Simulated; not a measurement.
**CH₃FInNS: single points with varied inputs**

Aim: run CH₃FInNS under a spread of inputs, and see what each costs and gives.

Method: the settings change from run to run; program: unnamed code, Gaussian basis.

**1. The relaxed structure**

The structure was relaxed beforehand with PBE0-D4 in a triple-zeta def2 set. In takes a core potential in def2 sets; no spin-orbit term is included.

SMILES `C=[N][In]([F])[SH]`, 8 atoms, charge 0, spin multiplicity 1.

Atoms are counted from 1 here; the program's logs count them from 0.

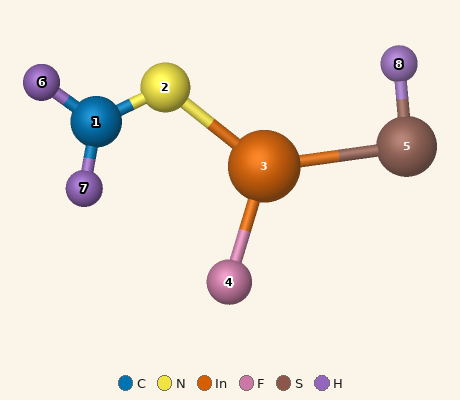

The geometry (carbon blue, nitrogen yellow, indium orange, fluorine pink, sulfur brown, hydrogen purple); atoms are numbered from 1 in the order of the file.

Geometry (Å):

```xyz
8
charge 0, multiplicity 1
C    -1.78700   -0.10649    0.66015
N    -1.08145   -0.16471   -0.38533
In    0.94785    0.08762   -0.10934
F     1.37815    0.37676    1.78290
S     2.80345    0.09983   -1.55725
H    -2.87502   -0.23498    0.56579
H    -1.42335    0.06325    1.68327
H     2.03737   -0.12127   -2.64021
```

**2. revPBE/def2-mTZVP**

This run has atoms shaken by 0.03 Å, finite nuclei.

in.yaml reads:

```yaml
crystal:
  periodic: [false, false, false]
  atoms:
    - {symbol: C, position_ang: [-1.764105, -0.082335, 0.659908]}
    - {symbol: N, position_ang: [-1.066429, -0.173165, -0.377750]}
    - {symbol: In, position_ang: [0.930191, 0.092973, -0.047968]}
    - {symbol: F, position_ang: [1.406348, 0.417281, 1.770809]}
    - {symbol: S, position_ang: [2.776199, 0.101855, -1.522452]}
    - {symbol: H, position_ang: [-2.904937, -0.254728, 0.557227]}
    - {symbol: H, position_ang: [-1.453953, 0.042108, 1.646542]}
    - {symbol: H, position_ang: [2.029637, -0.146712, -2.671052]}
basis:
  gaussian: {orbitals: def2-mTZVP, nuclear_model: gaussian}
hamiltonian: {xc: {name: revPBE}}
```

Started as:

```
$ dft run in.yaml --threads 4 --pin off --events-out ev --progress --plain --max-ram 10444MiB
```

Standard output:

```text
Functional definition: revPBE
  name "revPBE"
  cite "Zhang & Yang, Phys. Rev. Lett. 80, 890 (1998) doi:10.1103/PhysRevLett.80.890"
  cite "Perdew, Burke & Ernzerhof, Phys. Rev. Lett. 77, 3865 (1996) doi:10.1103/PhysRevLett.77.3865"
  parameter kappa = 1.245
  parameter beta = 0.06672455060314922
  exchange = pbe_x(kappa = kappa, mu = beta*pi^2/3)
  correlation = pbe_c(beta = beta)
1187 factors; their error is unknown
mean field evaluation 1: about -21289.9413 eV, gradient 7.8e1 eV
mean field evaluation 2: about -21195.8165 eV, gradient 1.9e2 eV
mean field evaluation 4: about -21300.9199 eV, gradient 2.6e1 eV
mean field evaluation 8: about -21302.5027 eV, gradient 3.9e-1 eV
mean field evaluation 16: about -21302.4703 eV, gradient 4.8e-4 eV
mean field -21302.47033892 eV, -782.8513456222 hartree, gradient 1.2e-5 eV, S^2 0.000000; 0 other end points of the search recorded, 0 dependent functions left out
reference -21302.47041530 eV, -782.8513484291 hartree; 31, 31 occupied and 93, 93 virtual orbitals, 1187 factors
Total energy: -21302.47041530 eV, -782.8513484291 hartree
```

Run time: 1.3 s. Hardware: 4 threads of Arm Neoverse V1, shared host; peak memory 0.45 GiB.

**3. revPBE/def2-SVP**

Set apart from the defaults: finite nuclei, high accuracy.

in.yaml reads:

```yaml
crystal:
  periodic: [false, false, false]
  atoms:
    - {symbol: C, position_ang: [-1.787000, -0.106494, 0.660146]}
    - {symbol: N, position_ang: [-1.081448, -0.164710, -0.385329]}
    - {symbol: In, position_ang: [0.947848, 0.087617, -0.109336]}
    - {symbol: F, position_ang: [1.378149, 0.376755, 1.782904]}
    - {symbol: S, position_ang: [2.803446, 0.099829, -1.557253]}
    - {symbol: H, position_ang: [-2.875018, -0.234977, 0.565794]}
    - {symbol: H, position_ang: [-1.423348, 0.063249, 1.683272]}
    - {symbol: H, position_ang: [2.037372, -0.121269, -2.640208]}
basis:
  gaussian: {orbitals: def2-SVP, nuclear_model: gaussian}
hamiltonian: {xc: {name: revPBE}}
accuracy: high
output: {forces: true}
```

Launched as before.

Standard output, shortened:

```text
Functional definition: revPBE
  name "revPBE"
  cite "Zhang & Yang, Phys. Rev. Lett. 80, 890 (1998) doi:10.1103/PhysRevLett.80.890"
  cite "Perdew, Burke & Ernzerhof, Phys. Rev. Lett. 77, 3865 (1996) doi:10.1103/PhysRevLett.77.3865"
[...]
2335 factors; integrals over basis functions are off by at most 7.7e-9 eV
[...]
mean field -21292.81904861 eV, -782.4966672454 hartree, gradient 2.2e-8 eV, S^2 0.000000; 0 other end points of the search recorded, 0 dependent functions left out
[...]
reference -21292.81905428 eV, -782.4966674536 hartree; 31, 31 occupied and 70, 70 virtual orbitals, 2335 factors
Total energy: -21292.81905428 eV, -782.4966674536 hartree
Atom 0 at    -1.787000    -0.106494     0.660146 Å, force    -0.359172     0.035764     0.581076 eV/Å
Atom 1 at    -1.081448    -0.164710    -0.385329 Å, force    -0.163732    -0.189735    -1.346197 eV/Å
Atom 2 at     0.947848     0.087617    -0.109336 Å, force     0.178730    -0.007885    -0.210312 eV/Å
Atom 3 at     1.378149     0.376755     1.782904 Å, force     0.224384     0.138397     0.890491 eV/Å
Atom 4 at     2.803446     0.099829    -1.557253 Å, force     0.932117     0.084437    -0.118385 eV/Å
Atom 5 at    -2.875018    -0.234977     0.565794 Å, force    -0.666558    -0.072576    -0.010635 eV/Å
Atom 6 at    -1.423348     0.063249     1.683272 Å, force     0.146035     0.096461     0.631631 eV/Å
Atom 7 at     2.037372    -0.121269    -2.640208 Å, force    -0.291803    -0.084863    -0.417668 eV/Å
Dipole moment:    -0.332842    -0.071985    -0.281831 e Å
```

It took 3.8 s on 4 threads of Arm Neoverse V1, shared host; peak memory 0.45 GiB.

Largest force 1.369 eV/Å, dipole 2.12 D.

**4. r2SCAN/def2-TZVP**

This run has density fitting with def2-universal-jkfit, D3(BJ) with three-body dispersion, relativity set to scalar, high accuracy.

Edit in.yaml of step 3 so:

```diff
@@ -12,5 +12,4 @@
 basis:
-  gaussian: {orbitals: def2-SVP, nuclear_model: gaussian}
-hamiltonian: {xc: {name: revPBE}}
+  gaussian: {orbitals: def2-TZVP, fitting: {mean_field: def2-universal-jkfit}}
+hamiltonian: {xc: {name: r2SCAN}, dispersion: d3bjatm, pseudopotentials: {relativity: scalar}}
 accuracy: high
-output: {forces: true}
```

Launched as before.

Standard output:

```text
Functional definition: r2SCAN
  name "r2SCAN"
  cite "Furness, Kaplan, Ning, Perdew & Sun, J. Phys. Chem. Lett. 11, 8208 (2020) doi:10.1021/acs.jpclett.0c02405"
  cite "Furness, Kaplan, Ning, Perdew & Sun, J. Phys. Chem. Lett. 11, 9248 (2020) doi:10.1021/acs.jpclett.0c03077"
  parent r2scan
  parameter k0 = 0.174
  parameter k1 = 0.065
  parameter a1 = 4.9479
  exchange = r2scan_x(k0 = k0, k1 = k1, a1 = a1)
  correlation = r2scan_c
629 factors; integrals over basis functions are off by at most 1.6e0 eV
mean field evaluation 1: about -21322.8218 eV, gradient 7.4e1 eV
mean field evaluation 2: about -21242.9171 eV, gradient 1.7e2 eV
mean field evaluation 4: about -21332.9384 eV, gradient 2.1e1 eV
mean field evaluation 8: about -21333.9353 eV, gradient 2.6e-1 eV
mean field evaluation 16: about -21333.9401 eV, gradient 3.1e-4 eV
mean field -21333.94005279 eV, -784.0078362761 hartree, gradient 2.3e-8 eV, S^2 0.000000; 0 other end points of the search recorded, 0 dependent functions left out
reference -21333.94005437 eV, -784.0078363343 hartree; 31, 31 occupied and 167, 167 virtual orbitals, 629 factors
Total energy: -21333.98724804 eV, -784.0095706695 hartree
Relativity: scalar
```

Wall time 9 s (4 threads of Arm Neoverse V1, shared host); peak memory 0.45 GiB.

**5. CAM-B3LYP/def2-TZVPD**

Set apart from the defaults: charge +1, multiplicity 2, restricted open-shell orbitals, D4 dispersion.

Edit in.yaml of step 4 so:

```diff
@@ -12,4 +12,6 @@
 basis:
-  gaussian: {orbitals: def2-TZVP, fitting: {mean_field: def2-universal-jkfit}}
-hamiltonian: {xc: {name: r2SCAN}, dispersion: d3bjatm, pseudopotentials: {relativity: scalar}}
-accuracy: high
+  gaussian: {orbitals: def2-TZVPD}
+total_charge: 1
+magnetization: {spin_polarized: false, initial_magnetization: 1}
+hamiltonian: {xc: {name: CAM-B3LYP}, dispersion: d4}
+output: {forces: true}
```

The command is unchanged.

Standard output, shortened:

```text
Functional definition: CAM-B3LYP
  name "CAM-B3LYP"
  cite "Yanai, Tew & Handy, Chem. Phys. Lett. 393, 51 (2004) doi:10.1016/j.cplett.2004.06.011"
  cite "Iikura, Tsuneda, Yanai & Hirao, J. Chem. Phys. 115, 3540 (2001) doi:10.1063/1.1383587"
  cite "Becke, Phys. Rev. A 38, 3098 (1988) doi:10.1103/PhysRevA.38.3098"
  cite "Lee, Yang & Parr, Phys. Rev. B 37, 785 (1988) doi:10.1103/PhysRevB.37.785"
  cite "Vosko, Wilk & Nusair, Can. J. Phys. 58, 1200 (1980) doi:10.1139/p80-159"
[...]
  # Exact exchange under (alpha + beta erf(omega r))/r, Becke's under what is left of 1/r.
[...]
1505 factors; their error is unknown
499 factors; integrals over basis functions are off by at most 3.9e-5 eV
[...]
mean field -21294.23956128 eV, -782.5488701232 hartree, gradient 3.2e-5 eV, S^2 0.750000; 4 other end points of the search recorded, 0 dependent functions left out
[...]
reference -21294.23970929 eV, -782.5488755622 hartree; 31, 30 occupied and 212, 213 virtual orbitals, 1505 factors
Total energy: -21294.38004056 eV, -782.5540326412 hartree
Atom 0 at    -1.787000    -0.106494     0.660146 Å, force    -0.228587    -0.296835    -2.129415 eV/Å
Atom 1 at    -1.081448    -0.164710    -0.385329 Å, force    -1.781091     0.184163     2.929030 eV/Å
Atom 2 at     0.947848     0.087617    -0.109336 Å, force     3.082107     0.335209     0.041238 eV/Å
Atom 3 at     1.378149     0.376755     1.782904 Å, force    -0.861209    -0.195056    -0.800834 eV/Å
Atom 4 at     2.803446     0.099829    -1.557253 Å, force    -0.649853    -0.051228     0.142162 eV/Å
Atom 5 at    -2.875018    -0.234977     0.565794 Å, force    -0.041640    -0.007071    -0.020583 eV/Å
Atom 6 at    -1.423348     0.063249     1.683272 Å, force     0.369266     0.029359    -0.080419 eV/Å
Atom 7 at     2.037372    -0.121269    -2.640208 Å, force     0.111008     0.001458    -0.081178 eV/Å
Dipole moment:    -1.597813    -0.200926    -0.231645 e Å
```

It took 29 s on 4 threads of Arm Neoverse V1, shared host; peak memory 1.4 GiB.

Largest force 3.433 eV/Å.

**6. B2PLYP/def2-mTZVPP**

This run has relativity set to none, the search for lower states set to off.

Edit in.yaml of step 5 so:

```diff
@@ -12,6 +12,5 @@
 basis:
-  gaussian: {orbitals: def2-TZVPD}
-total_charge: 1
-magnetization: {spin_polarized: false, initial_magnetization: 1}
-hamiltonian: {xc: {name: CAM-B3LYP}, dispersion: d4}
+  gaussian: {orbitals: def2-mTZVPP}
+hamiltonian: {xc: {name: B2PLYP}, pseudopotentials: {relativity: none}}
+scf: {lower_state_search: off}
 output: {forces: true}
```

Same command.

Standard output, shortened:

```text
Functional definition: B2PLYP
  name "B2PLYP"
  cite "Grimme, J. Chem. Phys. 124, 034108 (2006) doi:10.1063/1.2148954"
  cite "Becke, Phys. Rev. A 38, 3098 (1988) doi:10.1103/PhysRevA.38.3098"
  cite "Lee, Yang & Parr, Phys. Rev. B 37, 785 (1988) doi:10.1103/PhysRevB.37.785"
[...]
1422 factors; integrals over basis functions are off by at most 1.3e-3 eV
[...]
mean field -21282.95141069 eV, -782.1340382402 hartree, gradient 4.6e-6 eV, S^2 0.000000; 0 other end points of the search recorded, 0 dependent functions left out
12 core orbitals not correlated: weight in the atoms' cores, before any rotation towards them, 1.000 or more for the frozen orbitals, at most 0.000 for the correlated occupied ones
reference -21282.95159230 eV, -782.1340449144 hartree; 19, 19 occupied and 114, 114 virtual orbitals, 1422 factors
second order -27.37419282 eV of doubles, -0.00000000 eV of singles
[...]
Total energy: -21290.34262436 eV, -782.4056603329 hartree
Atom 0 at    -1.787000    -0.106494     0.660146 Å, force    -0.525022     0.022547     0.616316 eV/Å
Atom 1 at    -1.081448    -0.164710    -0.385329 Å, force     0.050912    -0.072670    -0.609943 eV/Å
Atom 2 at     0.947848     0.087617    -0.109336 Å, force    -0.044572    -0.025100    -0.158728 eV/Å
Atom 3 at     1.378149     0.376755     1.782904 Å, force     0.144176     0.080652     0.507953 eV/Å
Atom 4 at     2.803446     0.099829    -1.557253 Å, force     0.281103     0.000185    -0.232467 eV/Å
Atom 5 at    -2.875018    -0.234977     0.565794 Å, force     0.110836     0.015501     0.027693 eV/Å
Atom 6 at    -1.423348     0.063249     1.683272 Å, force    -0.038825    -0.016273    -0.095242 eV/Å
Atom 7 at     2.037372    -0.121269    -2.640208 Å, force     0.021393    -0.004842    -0.055582 eV/Å
Dipole moment:    -0.336578    -0.072577    -0.283222 e Å
Checks for a lower state left out: starts, cluster_reference, orbital_swaps, neighbouring_geometries, increment
```

Run time: 7.5 s. Hardware: 4 threads of Arm Neoverse V1, shared host; peak memory 0.54 GiB.

Largest force 0.810 eV/Å, dipole 2.14 D.

[end of part 1 of 2]
